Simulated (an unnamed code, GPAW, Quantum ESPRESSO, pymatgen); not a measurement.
# BaGe2: relaxed cells against the measured structure, part 2 of 2

The experiment: a structure determination of BaGe2 (Zeitschrift fuer Naturforschung, Teil B. Anorganische Chemie, Organische Chemie (33,1978-41,1986) 35 397 1980; from the Crystallography Open Database) gives coordinates of symmetry I4_1/amd and, in the standard setting, a = 4.7690 Å, c = 14.7370 Å; the temperature isn't stated. Of 1 other database entry left by a screen for date, conditions and known doubts (one for each paper, copies merged, outliers from papers on other subjects dropped), 1 agrees within 0.3 % on the edges; its volume differs by -0.6 %. The calculations give a static lattice, without the thermal and zero-point expansion that the measured cell holds, so a cell somewhat smaller than measured can be the better one. How near does each level of theory come, and at what cost?

Plane-wave DFT relaxations.

So far, conv a (Å): step 2 (PBEsol, the base run) 4.72; step 3 (LDA) 4.67; step 4 (r2SCAN, cutoff 500 eV) 4.80.

**5. r2SCAN+rVV10**

Level of this step: DFT, r2SCAN+rVV10, plane waves, PAW files of the set soft_1, scalar-relativistic, no spin, cell and ions relaxed at zero pressure, no thermal or zero-point expansion; PAW set soft_1 (unnamed code).

A dispersion term is added to r2SCAN, to see how much it pulls the cell in. rVV10 is a nonlocal functional of the density, not a sum over atom pairs. The cutoff is 500 eV.

File input.yaml:

```yaml
crystal:
  lattice:
    - [-2.3845, 2.3845, 7.3685]
    - [2.3845, -2.3845, 7.3685]
    - [2.3845, 2.3845, -7.3685]
  atoms:
    - { symbol: Ba, position: [0.0, 0.0, 0.0] }
    - { symbol: Ba, position: [0.75, 0.25, 0.5] }
    - { symbol: Ge, position: [0.41678, 0.41678, 0.0] }
    - { symbol: Ge, position: [0.16678, 0.66678, 0.5] }
    - { symbol: Ge, position: [0.33322, 0.83322, 0.5] }
    - { symbol: Ge, position: [0.58322, 0.58322, 0.0] }
kpoints:
  mp_grid: { grid: [10, 10, 10] }
scf:
  occupations: { method: fermi_dirac, width: 0.05 }
hamiltonian:
  xc: r2scan
  pseudopotentials: { kind: paw, paw: { folder: soft_1 } }
  dispersion: rvv10
relax:
  f_tol: 0.01
  max_steps: 60
  cell: { stress_tol: 0.02 }
output:
  forces: true
  stress: true
```

Started as:

```bash
$ dft run input.yaml --threads 4 --pin off --max-ram 10240MiB --backend cpu --events-out ev --progress --plain --runs-dir out
```

Numbers of over 12 decimals in the logs are rounded to 6 here.

The program printed:

```text
[...]
Crystal: 6 atoms, lattice volume = 167.584 Å³
Basis set: ecut = 500 eV, 4259 PW (Γ), FFT grids on a1+a3, a2+a3, a3, exchange–correlation on 160×160×288 points (64 copies of the dense FFT grid, shifted against one another)
Bands: 46, of which v1, the nominal top of the filled ones, is band 38 counted from 1 (37 counted from 0)
Symmetry: 16 space group operations
[...]
cell:  # Å, volume = 166.2270 Å³
    - [-2.381436, 2.381436, 7.327638]
    - [2.381436, -2.381436, 7.327638]
    - [2.381436, 2.381436, -7.327638]
  atoms:
    - { symbol: Ba, position: [0, 0, 0] }
    - { symbol: Ba, position: [0.75, 0.25, 0.5] }
    - { symbol: Ge, position: [0.416828, 0.416828, 0] }
    - { symbol: Ge, position: [0.166828, 0.666828, 0.5] }
    - { symbol: Ge, position: [0.333172, 0.833172, 0.5] }
    - { symbol: Ge, position: [0.583172, 0.583172, 0] }
[key lines of the parts left out:]
SCF converged after 6 iterations
Free energy (F): -29135.210393 eV
Fermi energy:    9.044828 eV
P = ⅓ Tr σ = 0.0023 GPa (0.023 kbar)
```

The job ended after 1.8 min (4 threads of Arm Neoverse V1, shared host; peak memory 1.5 GiB; 7.1 min of CPU time).

Conventional cell: a = 4.7629 Å (-0.13 %), c = 14.6553 Å (-0.55 %); volume 27.705 Å³ an atom.

r2SCAN+rVV10: volume error -0.8 %, against +1.0 % for r2SCAN; the edges move by 0.69 % at most.

**6. PBEsol-D3(BJ)**

Semilocal functionals miss long-range dispersion, so an attractive term is added, which should shrink the cell.

input.yaml, as its differences from that of step 5:

```diff
@@ -17,5 +17,5 @@
 hamiltonian:
-  xc: r2scan
-  pseudopotentials: { kind: paw, paw: { folder: soft_1 } }
-  dispersion: rvv10
+  xc: pbesol
+  pseudopotentials: { kind: paw, paw: { folder: soft_1 }, xc_functional: pbe }
+  dispersion: d3bj
 relax:
```

The program printed:

```text
[...]
Crystal: 6 atoms, lattice volume = 167.584 Å³
Basis set: ecut = 420 eV, 3273 PW (Γ), FFT grids on a1+a3, a2+a3, a3, exchange–correlation on 64×64×120 points (8 copies of the dense FFT grid, shifted against one another)
Bands: 46, of which v1, the nominal top of the filled ones, is band 38 counted from 1 (37 counted from 0)
Symmetry: 16 space group operations
[...]
cell:  # Å, volume = 155.4252 Å³
    - [-2.319166, 2.319166, 7.224330]
    - [2.319166, -2.319166, 7.224330]
    - [2.319166, 2.319166, -7.224330]
  atoms:
    - { symbol: Ba, position: [0, 0, 0] }
    - { symbol: Ba, position: [0.75, 0.25, 0.5] }
    - { symbol: Ge, position: [0.415986, 0.415986, 0] }
    - { symbol: Ge, position: [0.165986, 0.665986, 0.5] }
    - { symbol: Ge, position: [0.334014, 0.834014, 0.5] }
    - { symbol: Ge, position: [0.584014, 0.584014, 0] }
[key lines of the parts left out:]
SCF converged after 6 iterations
Free energy (F): -28744.972952 eV
Fermi energy:    9.753674 eV
P = ⅓ Tr σ = -0.0021 GPa (-0.021 kbar)
```

Run time: 58 s. Hardware: 4 threads; peak memory 0.91 GiB; 3.8 min of CPU time.

Conventional cell: a = 4.6383 Å (-2.74 %), c = 14.4487 Å (-1.96 %); volume 25.904 Å³ an atom.

PBEsol-D3(BJ): volume error -7.3 %, against -3.0 % for PBEsol; the edges move by 1.69 % at most.

**7. All runs together**

| run | Δa (%) | Δc (%) | c/a | ΔV (%) | largest atom shift from the start (Å) | wall time |
| --- | --- | --- | --- | --- | --- | --- |
| PBEsol | -1.06 | -0.86 | 3.0967 | -3.0 | 0.009 | 54 s |
| LDA | -2.13 | -1.92 | 3.0967 | -6.0 | 0.009 | 53 s |
| r2SCAN | +0.57 | -0.15 | 3.0681 | +1.0 | 0.003 | 96 s |
| r2SCAN+rVV10 | -0.13 | -0.55 | 3.0770 | -0.8 | 0.001 | 1.8 min |
| PBEsol-D3(BJ) | -2.74 | -1.96 | 3.1151 | -7.3 | 0.011 | 58 s |

The measured c/a is 3.0902. Shifts are changes of fractional coordinates times the final cell. The unnamed code times are on 4 threads of Arm Neoverse V1, shared host.

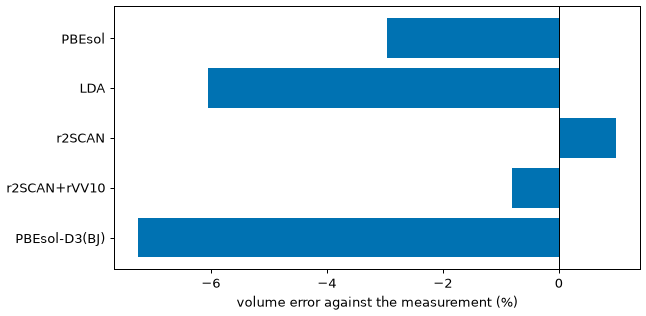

Volume error of each run; bars to the left are cells smaller than measured.

**8. Results**

```json
{"measured volume": "27.931 Å³ an atom", "range over the levels shown, base settings": "-7.3 to +1.0 %", "a, r2SCAN+rVV10": "4.7629 Å (measured 4.7690 Å)", "c, r2SCAN+rVV10": "14.6553 Å (measured 14.7370 Å)"}
```

**Reading.** Among the levels shown here at base settings, nearest the measured volume is r2SCAN+rVV10 (-0.8 %) and furthest PBEsol-D3(BJ) (-7.3 %). Thermal and zero-point motion add to the measured volume, from a few tenths of a percent in stiff or open networks to a few percent in soft salts, soft metals and crystals of the lightest elements, and a static lattice lacks it, so the fair target lies somewhat below the measured value, by an amount that wasn't calculated. The other entries differ from the reference by up to 0.6 % in volume. The order among levels that lie close together is therefore not settled, and convergence was looked at for the base level at most. PBEsol adds 3.1 points of volume to LDA, and both lie below the measurement. Dispersion changes the volume by -1.8 points in r2SCAN+rVV10 and -4.3 points in PBEsol-D3(BJ). Pairwise terms ignore metallic screening; in a metal they tend to overbind, and a gain from them may be a cancelling of errors. Among the unnamed-code levels shown, wall times run from 53 s (LDA) to 1.8 min (r2SCAN+rVV10); they depend on the number of relaxation steps and on a shared host as well as on the functional. The series held 18 more runs that this account leaves out, of which 6 used unsound settings on purpose and 3 others didn't finish. A further level at base settings is among them, so «nearest», «furthest» and the ranges hold for the levels shown alone.

[Logs are printed without paths, hosts, clocks, repeated set-up lines and the standing remarks that a program may print on its own settings, such as how far it seeks lower states.]

[Hosts, paths, dates, database ids (printed as entryN), source tags and the programs' standing remarks are cut or masked in the printed files.]

[Quantum ESPRESSO's closing line is left out.]

[This study's Quantum ESPRESSO runs used version 7.5.]
